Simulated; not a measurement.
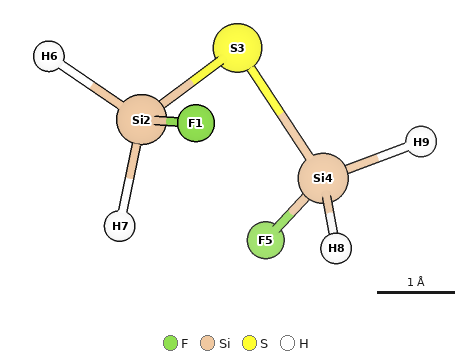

Figure 1. The structure (ball-and-stick view, seen at a tilt; atoms are numbered from 1 in the order of the input). Bond lengths as drawn: F–Si 1.60 Å, H–Si 1.48 Å and S–Si 2.12 Å.

## Single-point calculation, with input and output: Si2H4SF2

- system: Si2H4SF2, multiplicity 7, SMILES F[SiH2]S[SiH2]F
- method: UKS r2SCAN-d3bj/cc-pVDZ

Some settings of this run were made unusual or wrong on purpose. The geometry comes from this level: PBE0-D4/def2-TZVP. Figures and captions count atoms from 1; the log counts them from 0 in places.

**The input**
```yaml
crystal:
  periodic: [false, false, false]
  atoms:
    - {symbol: F, position_ang: [-1.607871, 0.602057, 1.785078]}
    - {symbol: Si, position_ang: [-0.385985, 1.213336, 0.961094]}
    - {symbol: S, position_ang: [1.198822, -0.193457, 0.820078]}
    - {symbol: Si, position_ang: [0.508035, -1.239876, -0.894136]}
    - {symbol: F, position_ang: [0.993760, -0.513368, -2.228982]}
    - {symbol: H, position_ang: [0.129378, 2.379002, 1.708027]}
    - {symbol: H, position_ang: [-0.894303, 1.564102, -0.383147]}
    - {symbol: H, position_ang: [-0.970589, -1.273009, -0.924996]}
    - {symbol: H, position_ang: [1.117253, -2.585186, -0.860218]}
basis:
  gaussian: {orbitals: cc-pVDZ}
magnetization: {spin_polarized: true, initial_magnetization: 6}
hamiltonian: {xc: {name: r2SCAN}, dispersion: d3bj}
output: {forces: true}
```

Machine: 4 threads of Arm Neoverse V2, 23 GiB of memory available, shared host.

Launch command:
```bash
dft run in.yaml --threads 4 --pin off --events-out ev --progress --plain --max-ram 10444MiB
```

**Log**
```
Warning: the engine holds no damping parameters fitted to this dispersion correction and functional, so the run takes those fitted to r2scan beside the three-body term, which d3bj leaves out (hamiltonian.dispersion, under Limitations)
Functional definition: r2SCAN
  name "r2SCAN"
  cite "Furness, Kaplan, Ning, Perdew & Sun, J. Phys. Chem. Lett. 11, 8208 (2020) doi:10.1021/acs.jpclett.0c02405"
  cite "Furness, Kaplan, Ning, Perdew & Sun, J. Phys. Chem. Lett. 11, 9248 (2020) doi:10.1021/acs.jpclett.0c03077"
  parent r2scan
  parameter k0 = 0.174
  parameter k1 = 0.065
  parameter a1 = 4.9479
  exchange = r2scan_x(k0 = k0, k1 = k1, a1 = a1)
  correlation = r2scan_c
1231 factors; their error is unknown
mean field evaluation 1: about -32061.6204 eV, gradient 3.4e1 eV
mean field evaluation 2: about -31980.5863 eV, gradient 1.3e2 eV
mean field evaluation 4: about -32063.5480 eV, gradient 2.3e1 eV
mean field evaluation 8: about -32068.3112 eV, gradient 2.6e0 eV
mean field evaluation 16: about -32068.3403 eV, gradient 5.4e-2 eV
mean field evaluation 32: about -32068.3404 eV, gradient 1.3e-4 eV
mean field evaluation 64: about -32066.4915 eV, gradient 7.0e0 eV
mean field evaluation 96: about -32067.2967 eV, gradient 3.0e-1 eV
mean field evaluation 128: about -32068.2530 eV, gradient 2.2e0 eV
mean field -32068.34038695 eV, -1178.4897725186 hartree, gradient 9.4e-6 eV, S^2 12.010300; 10 other end points of the search recorded, 0 dependent functions left out
the calculation of the forces begins
reference -32068.34040150 eV, -1178.4897730533 hartree; 36, 30 occupied and 66, 72 virtual orbitals, 1231 factors
Total energy: -32068.40521916 eV, -1178.4921550582 hartree
Atom 0 at    -1.607871     0.602057     1.785078 Å, force    -2.413331    -1.050664     1.147971 eV/Å
Atom 1 at    -0.385985     1.213336     0.961094 Å, force     0.852978     3.192947    -0.272615 eV/Å
Atom 2 at     1.198822    -0.193457     0.820078 Å, force     5.095841    -0.805705     3.527240 eV/Å
Atom 3 at     0.508035    -1.239876    -0.894136 Å, force    -0.643498    -3.221869     0.418326 eV/Å
Atom 4 at     0.993760    -0.513368    -2.228982 Å, force     0.483738     1.353437    -2.490194 eV/Å
Atom 5 at     0.129378     2.379002     1.708027 Å, force    -0.341754     1.610075     0.934322 eV/Å
Atom 6 at    -0.894303     1.564102    -0.383147 Å, force    -1.599395     0.777274    -1.240774 eV/Å
Atom 7 at    -0.970589    -1.273009    -0.924996 Å, force    -1.838095    -0.233957    -1.137731 eV/Å
Atom 8 at     1.117253    -2.585186    -0.860218 Å, force     0.403517    -1.621537    -0.886544 eV/Å
Dipole moment:     0.199877    -0.031583     0.138786 e Å
```

**Outcome**

- outcome: converged
- total energy: −32068.4052 eV
- mean-field energy: −32068.3404 eV
- dispersion energy: −0.0648 eV
- ⟨S²⟩: 12.010
- SCF solution under orbital rotations: stable
- largest force (length of the vector): 6.250 eV/Å
- dipole moment: 1.18 D
- wall time: 23 s (CPU time 85 s)
- peak memory: 0.33 GiB

**What went wrong**

The input was spoiled on purpose: spin. The program still converged; that alone doesn't make its numbers results for the intended system. The program warns: the dispersion correction has no parameters fitted for this combination and takes those fitted for r2SCAN with other terms.
